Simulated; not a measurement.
CH5B2: geometry relaxation (part 1 of 2)

- system: CH5B2, multiplicity 2, SMILES [BH]CB
- method: UKS PBE0-D4/def2-TZVP

Figures and captions count atoms from 1; the log counts them from 0 in places.

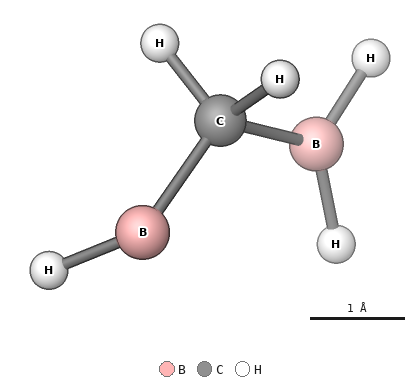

Fig. 1: The starting structure (ball-and-stick view, seen at a tilt). Bond lengths as drawn: B–C 1.54 to 1.58 Å, B–H 1.16 to 1.17 Å and C–H 1.10 Å.

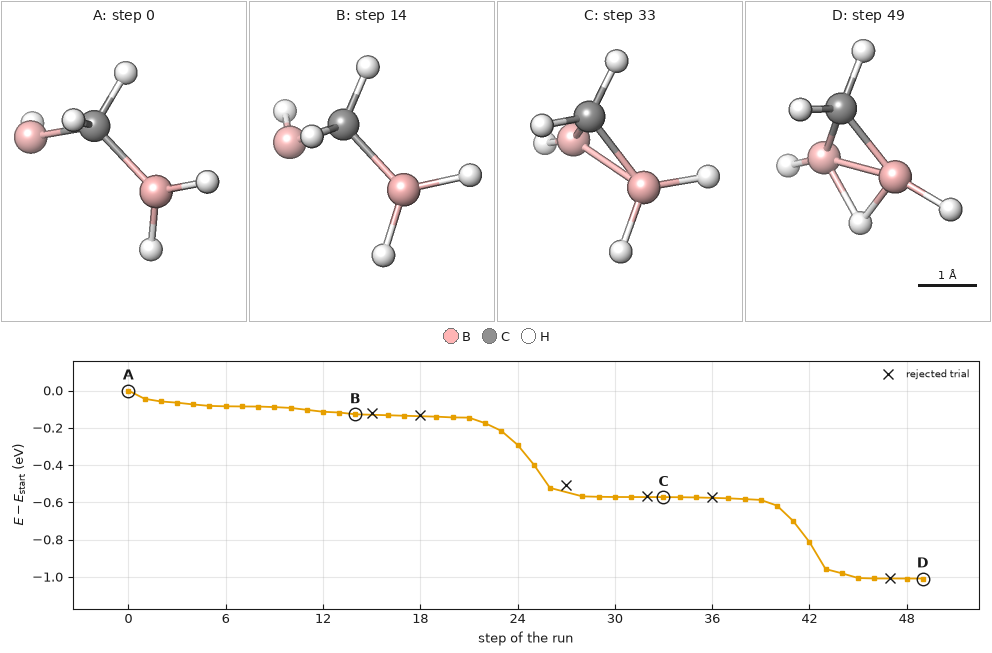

Fig. 2: Frames of the relaxation (ball-and-stick view, seen at a tilt) above the curves, on which the letters mark them (the first geometry is step 0 here and step 1 in the log).

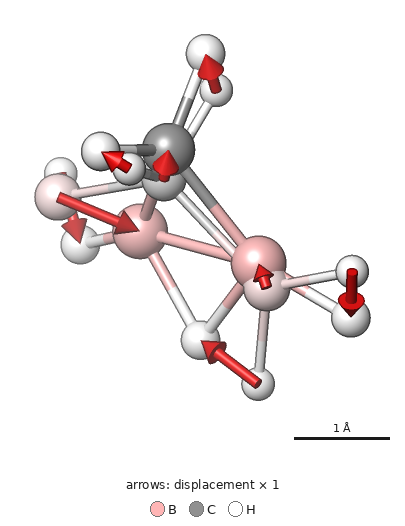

Fig. 3: Start (faint) and end (solid) with the displacements as red arrows, at true length (ball-and-stick view, seen at a tilt). The two geometries are laid on each other by the best rigid fit. Over 49 geometry steps the energy falls by 1.009 eV. Largest force component: 0.78 eV/Å at the start, 0.0034 eV/Å at the end. The line search rejected the trial steps at points 15, 18, 27, 32, 36, 47 (counted from 0) and went back. B1 moves most after the best rigid fit: 0.94 Å. By element the largest moves are B 0.94 Å, H 0.84 Å, C 0.40 Å. Among the contacts that change: B1–H8 2.945 → 1.326 Å, B1–B3 2.668 → 1.671 Å, B3–H8 1.171 → 1.326 Å, C2–B3 1.583 → 1.539 Å. New bonds form: B1–B3 (2.67 → 1.67 Å), B1–H8 (2.94 → 1.33 Å). Among the angles that change: B1–C2–B3 117.6° → 65.8°, C2–B3–H7 118.3° → 147.7°, C2–B1–H4 128.0° → 147.7°. (Atoms are counted from 1 in the order of the input.)

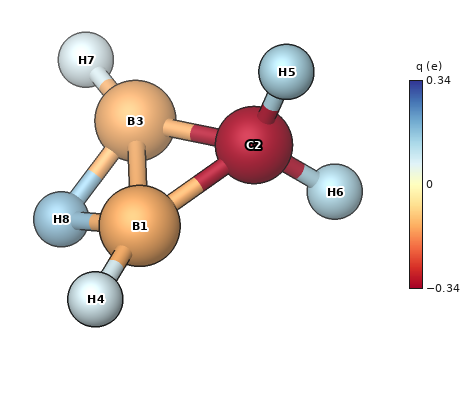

Fig. 4: Mulliken charges, as the colour of each atom (ball-and-stick view, seen at a tilt; atoms are numbered from 1 in the order of the input). By element: B −0.14, C −0.32 and H +0.08 to +0.17 e.

The input that produced these results follows, with the program's output.

**Input**
```yaml
crystal:
  periodic: [false, false, false]
  atoms:
    - {symbol: B, position_ang: [-1.511820, 0.474410, -0.281800]}
    - {symbol: C, position_ang: [-0.014180, 0.541680, 0.049920]}
    - {symbol: B, position_ang: [0.729080, -0.820080, 0.366030]}
    - {symbol: H, position_ang: [-2.009830, 0.259270, -1.312650]}
    - {symbol: H, position_ang: [0.546050, 1.024770, -0.760280]}
    - {symbol: H, position_ang: [0.218240, 1.148310, 0.935710]}
    - {symbol: H, position_ang: [1.886630, -0.791930, 0.543610]}
    - {symbol: H, position_ang: [0.155830, -1.836440, 0.459450]}
basis:
  gaussian: {orbitals: def2-TZVP}
magnetization: {spin_polarized: true, initial_magnetization: 1}
hamiltonian: {xc: pbe0, dispersion: d4}
relax: {f_tol: 0.005, max_steps: 200}
```

Run as:
```bash
dft run in.yaml --threads 2 --pin off --events-out ev --progress --plain --max-ram 4352MiB
```

**What the program printed**
```
Functional definition: PBE0
  name "PBE0"
  cite "Adamo & Barone, J. Chem. Phys. 110, 6158 (1999) doi:10.1063/1.478522"
  cite "Perdew, Burke & Ernzerhof, Phys. Rev. Lett. 77, 3865 (1996) doi:10.1103/PhysRevLett.77.3865"
  parent pbe
  parameter a = 0.25
  parameter kappa = 0.804
  parameter beta = 0.06672455060314922
  exchange = (1 - a)*pbe_x(kappa = kappa, mu = beta*pi^2/3) + a*exact_x
  correlation = pbe_c(beta = beta)
738 factors; their error is unknown
mean field evaluation 1: about -2459.7921 eV, gradient 3.4e1 eV
mean field evaluation 2: about -2458.3377 eV, gradient 3.6e1 eV
mean field evaluation 4: about -2465.1316 eV, gradient 7.5e-1 eV
mean field evaluation 8: about -2465.1260 eV, gradient 1.9e-1 eV
mean field evaluation 16: about -2465.1262 eV, gradient 3.2e-4 eV
mean field -2465.12620307 eV, -90.5917170402 hartree, gradient 2.8e-5 eV, S^2 0.752113; 2 other end points of the search recorded, 0 dependent functions left out
the calculation of the forces begins
reference -2465.12623663 eV, -90.5917182735 hartree; 11, 10 occupied and 112, 113 virtual orbitals, 738 factors
relax step   1: F+E_penalty+E_count = -2465.21365473 eV  Δ(F+E_penalty+E_count) = +0.000e0 eV  max|allowed force component| = 7.836e-1 eV/Å  Δτ_max = 0.0000 Å  (39 SCF iters, accepted)
these checks for a lower state are left out or cut short: starts, cluster_reference, orbital_swaps, neighbouring_geometries, increment
738 factors; their error is unknown
mean field -2465.17013182 eV, -90.5933313922 hartree, gradient 1.1e-5 eV, S^2 0.752160; 0 other end points of the search recorded, 0 dependent functions left out
[... from here on the field's lines of each further geometry are left out, up to the last ...]
relax step   2: F+E_penalty+E_count = -2465.25783113 eV  Δ(F+E_penalty+E_count) = -4.418e-2 eV  max|allowed force component| = 2.810e-1 eV/Å  Δτ_max = 0.0319 Å  (36 SCF iters, accepted)
relax step   3: F+E_penalty+E_count = -2465.27203725 eV  Δ(F+E_penalty+E_count) = -1.421e-2 eV  max|allowed force component| = 3.305e-1 eV/Å  Δτ_max = 0.0539 Å  (33 SCF iters, accepted)
relax step   4: F+E_penalty+E_count = -2465.27863052 eV  Δ(F+E_penalty+E_count) = -6.593e-3 eV  max|allowed force component| = 3.020e-1 eV/Å  Δτ_max = 0.0513 Å  (33 SCF iters, accepted)
relax step   5: F+E_penalty+E_count = -2465.28810281 eV  Δ(F+E_penalty+E_count) = -9.472e-3 eV  max|allowed force component| = 1.597e-1 eV/Å  Δτ_max = 0.0509 Å  (35 SCF iters, accepted)
relax step   6: F+E_penalty+E_count = -2465.29604001 eV  Δ(F+E_penalty+E_count) = -7.937e-3 eV  max|allowed force component| = 9.336e-2 eV/Å  Δτ_max = 0.0995 Å  (33 SCF iters, accepted)
relax step   7: F+E_penalty+E_count = -2465.29806290 eV  Δ(F+E_penalty+E_count) = -2.023e-3 eV  max|allowed force component| = 5.221e-2 eV/Å  Δτ_max = 0.0580 Å  (35 SCF iters, accepted)
relax step   8: F+E_penalty+E_count = -2465.29893312 eV  Δ(F+E_penalty+E_count) = -8.702e-4 eV  max|allowed force component| = 3.106e-2 eV/Å  Δτ_max = 0.0365 Å  (34 SCF iters, accepted)
relax step   9: F+E_penalty+E_count = -2465.29943341 eV  Δ(F+E_penalty+E_count) = -5.003e-4 eV  max|allowed force component| = 7.024e-2 eV/Å  Δτ_max = 0.0465 Å  (36 SCF iters, accepted)
relax step  10: F+E_penalty+E_count = -2465.30222936 eV  Δ(F+E_penalty+E_count) = -2.796e-3 eV  max|allowed force component| = 2.270e-1 eV/Å  Δτ_max = 0.1718 Å  (34 SCF iters, accepted)
relax step  11: F+E_penalty+E_count = -2465.30672601 eV  Δ(F+E_penalty+E_count) = -4.497e-3 eV  max|allowed force component| = 2.574e-1 eV/Å  Δτ_max = 0.1141 Å  (35 SCF iters, accepted)
relax step  12: F+E_penalty+E_count = -2465.31694311 eV  Δ(F+E_penalty+E_count) = -1.022e-2 eV  max|allowed force component| = 3.927e-1 eV/Å  Δτ_max = 0.0688 Å  (35 SCF iters, accepted)
relax step  13: F+E_penalty+E_count = -2465.32740512 eV  Δ(F+E_penalty+E_count) = -1.046e-2 eV  max|allowed force component| = 2.822e-1 eV/Å  Δτ_max = 0.0807 Å  (34 SCF iters, accepted)
relax step  14: F+E_penalty+E_count = -2465.33144181 eV  Δ(F+E_penalty+E_count) = -4.037e-3 eV  max|allowed force component| = 4.638e-1 eV/Å  Δτ_max = 0.1645 Å  (33 SCF iters, accepted)
relax step  15: F+E_penalty+E_count = -2465.34107366 eV  Δ(F+E_penalty+E_count) = -9.632e-3 eV  max|allowed force component| = 2.327e-1 eV/Å  Δτ_max = 0.0418 Å  (36 SCF iters, accepted)
relax step  16: F+E_penalty+E_count = -2465.33331859 eV  Δ(F+E_penalty+E_count) = +7.755e-3 eV  max|allowed force component| = 2.322e-1 eV/Å  Δτ_max = 0.1049 Å  (33 SCF iters, rejected (line search))
relax step  17: F+E_penalty+E_count = -2465.34605153 eV  Δ(F+E_penalty+E_count) = -4.978e-3 eV  max|allowed force component| = 6.574e-2 eV/Å  Δτ_max = 0.0477 Å  (35 SCF iters, accepted)
relax step  18: F+E_penalty+E_count = -2465.34880302 eV  Δ(F+E_penalty+E_count) = -2.751e-3 eV  max|allowed force component| = 1.986e-1 eV/Å  Δτ_max = 0.0888 Å  (34 SCF iters, accepted)
relax step  19: F+E_penalty+E_count = -2465.34459595 eV  Δ(F+E_penalty+E_count) = +4.207e-3 eV  max|allowed force component| = 4.556e-1 eV/Å  Δτ_max = 0.1460 Å  (36 SCF iters, rejected (line search))
relax step  20: F+E_penalty+E_count = -2465.35375303 eV  Δ(F+E_penalty+E_count) = -4.950e-3 eV  max|allowed force component| = 9.633e-2 eV/Å  Δτ_max = 0.0694 Å  (34 SCF iters, accepted)
relax step  21: F+E_penalty+E_count = -2465.35778877 eV  Δ(F+E_penalty+E_count) = -4.036e-3 eV  max|allowed force component| = 1.620e-1 eV/Å  Δτ_max = 0.0732 Å  (35 SCF iters, accepted)
relax step  22: F+E_penalty+E_count = -2465.35879228 eV  Δ(F+E_penalty+E_count) = -1.004e-3 eV  max|allowed force component| = 3.558e-1 eV/Å  Δτ_max = 0.1010 Å  (34 SCF iters, accepted)
relax step  23: F+E_penalty+E_count = -2465.38854621 eV  Δ(F+E_penalty+E_count) = -2.975e-2 eV  max|allowed force component| = 2.605e-1 eV/Å  Δτ_max = 0.1220 Å  (39 SCF iters, accepted)
relax step  24: F+E_penalty+E_count = -2465.42980298 eV  Δ(F+E_penalty+E_count) = -4.126e-2 eV  max|allowed force component| = 8.596e-1 eV/Å  Δτ_max = 0.1986 Å  (38 SCF iters, accepted)
relax step  25: F+E_penalty+E_count = -2465.50475219 eV  Δ(F+E_penalty+E_count) = -7.495e-2 eV  max|allowed force component| = 1.181e0 eV/Å  Δτ_max = 0.1861 Å  (34 SCF iters, accepted)
relax step  26: F+E_penalty+E_count = -2465.61071449 eV  Δ(F+E_penalty+E_count) = -1.060e-1 eV  max|allowed force component| = 1.260e0 eV/Å  Δτ_max = 0.1940 Å  (35 SCF iters, accepted)
relax step  27: F+E_penalty+E_count = -2465.73601048 eV  Δ(F+E_penalty+E_count) = -1.253e-1 eV  max|allowed force component| = 8.277e-1 eV/Å  Δτ_max = 0.1950 Å  (34 SCF iters, accepted)
relax step  28: F+E_penalty+E_count = -2465.72016865 eV  Δ(F+E_penalty+E_count) = +1.584e-2 eV  max|allowed force component| = 8.044e-1 eV/Å  Δτ_max = 0.2000 Å  (34 SCF iters, rejected (line search))
relax step  29: F+E_penalty+E_count = -2465.78154084 eV  Δ(F+E_penalty+E_count) = -4.553e-2 eV  max|allowed force component| = 1.409e-1 eV/Å  Δτ_max = 0.0973 Å  (35 SCF iters, accepted)
relax step  30: F+E_penalty+E_count = -2465.78382295 eV  Δ(F+E_penalty+E_count) = -2.282e-3 eV  max|allowed force component| = 1.008e-1 eV/Å  Δτ_max = 0.0345 Å  (34 SCF iters, accepted)
relax step  31: F+E_penalty+E_count = -2465.78493010 eV  Δ(F+E_penalty+E_count) = -1.107e-3 eV  max|allowed force component| = 1.945e-2 eV/Å  Δτ_max = 0.0117 Å  (35 SCF iters, accepted)
relax step  32: F+E_penalty+E_count = -2465.78511314 eV  Δ(F+E_penalty+E_count) = -1.830e-4 eV  max|allowed force component| = 1.903e-2 eV/Å  Δτ_max = 0.0244 Å  (35 SCF iters, accepted)
relax step  33: F+E_penalty+E_count = -2465.77900442 eV  Δ(F+E_penalty+E_count) = +6.109e-3 eV  max|allowed force component| = 2.727e-1 eV/Å  Δτ_max = 0.1995 Å  (33 SCF iters, rejected (line search))
relax step  34: F+E_penalty+E_count = -2465.78551006 eV  Δ(F+E_penalty+E_count) = -3.969e-4 eV  max|allowed force component| = 2.463e-2 eV/Å  Δτ_max = 0.0390 Å  (35 SCF iters, accepted)
relax step  35: F+E_penalty+E_count = -2465.78615827 eV  Δ(F+E_penalty+E_count) = -6.482e-4 eV  max|allowed force component| = 5.184e-2 eV/Å  Δτ_max = 0.0459 Å  (35 SCF iters, accepted)
relax step  36: F+E_penalty+E_count = -2465.78722173 eV  Δ(F+E_penalty+E_count) = -1.063e-3 eV  max|allowed force component| = 7.908e-2 eV/Å  Δτ_max = 0.0517 Å  (35 SCF iters, accepted)
relax step  37: F+E_penalty+E_count = -2465.78307551 eV  Δ(F+E_penalty+E_count) = +4.146e-3 eV  max|allowed force component| = 4.365e-1 eV/Å  Δτ_max = 0.1906 Å  (34 SCF iters, rejected (line search))
relax step  38: F+E_penalty+E_count = -2465.79199019 eV  Δ(F+E_penalty+E_count) = -4.768e-3 eV  max|allowed force component| = 9.369e-2 eV/Å  Δτ_max = 0.0953 Å  (33 SCF iters, accepted)
relax step  39: F+E_penalty+E_count = -2465.79616863 eV  Δ(F+E_penalty+E_count) = -4.178e-3 eV  max|allowed force component| = 1.860e-1 eV/Å  Δτ_max = 0.0958 Å  (33 SCF iters, accepted)
relax step  40: F+E_penalty+E_count = -2465.80055481 eV  Δ(F+E_penalty+E_count) = -4.386e-3 eV  max|allowed force component| = 4.859e-1 eV/Å  Δτ_max = 0.1429 Å  (34 SCF iters, accepted)
relax step  41: F+E_penalty+E_count = -2465.83098809 eV  Δ(F+E_penalty+E_count) = -3.043e-2 eV  max|allowed force component| = 4.051e-1 eV/Å  Δτ_max = 0.1434 Å  (33 SCF iters, accepted)
relax step  42: F+E_penalty+E_count = -2465.91364461 eV  Δ(F+E_penalty+E_count) = -8.266e-2 eV  max|allowed force component| = 4.048e-1 eV/Å  Δτ_max = 0.1950 Å  (32 SCF iters, accepted)
relax step  43: F+E_penalty+E_count = -2466.02620304 eV  Δ(F+E_penalty+E_count) = -1.126e-1 eV  max|allowed force component| = 6.599e-1 eV/Å  Δτ_max = 0.1938 Å  (33 SCF iters, accepted)
relax step  44: F+E_penalty+E_count = -2466.17170213 eV  Δ(F+E_penalty+E_count) = -1.455e-1 eV  max|allowed force component| = 5.803e-1 eV/Å  Δτ_max = 0.1965 Å  (37 SCF iters, accepted)
```

Time and hardware: the PBE0-D4/def2-TZVP relaxation behind this (8 atoms in its input) took 1.7 min of wall time on 2 threads of Arm Neoverse V2. The host was shared, and the program was a development build.
